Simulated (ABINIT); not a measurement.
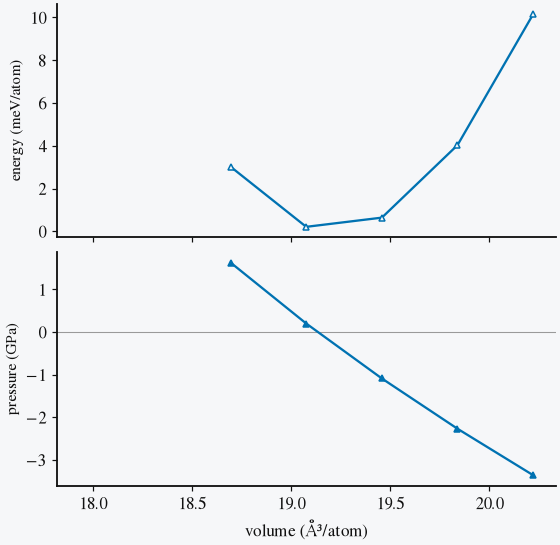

The picture above shows the energy and pressure against volume for MgTi, space group P-6m2 (No. 187).

Structure:
```xyz
2
Lattice="2.8943 0.0000 0.0000 -1.4472 2.5066 0.0000 0.0000 0.0000 5.2589" Properties=species:S:1:pos:R:3 pbc="T T T"
Ti    1.4472    0.8355    2.6295
Mg    0.0000    0.0000    0.0000
```

Calculation (ABINIT 10.8.3): plane-wave DFT, no spin polarisation; energies at scaled volumes of the given cell, shape and fractions fixed, counted from the fit's minimum, third-order Birch-Murnaghan fit. Level: PBE.

k mesh 11×11×5; occupations Fermi–Dirac; smearing width 0.05 eV; potentials JTH PAW PBE v2.0; wave cutoff 517 eV; program settings ecut fine grid 1034.03 eV.

The points at volume 17.93 Å³/atom and 18.31 Å³/atom are left out of the plot. What values does the calculation give there?

| volume (Å³/atom) | energy (meV/atom) | pressure (GPa) |
| --- | --- | --- |
| 17.93 | 19.73 | 4.95 |
| 18.31 | 9.35 | 3.21 |

Caveats: pressures at fixed basis lie under the slope of the energies; shape and atomic fractions are frozen while scaling, which makes layered, chain and framework solids too stiff.

Run time: the PBE equation of state behind this (2 atoms in its input) took 2 min on one thread of Arm Neoverse V2. Command: `abinit run.abi > log 2>&1`. The host was shared with other jobs, which can slow a run.
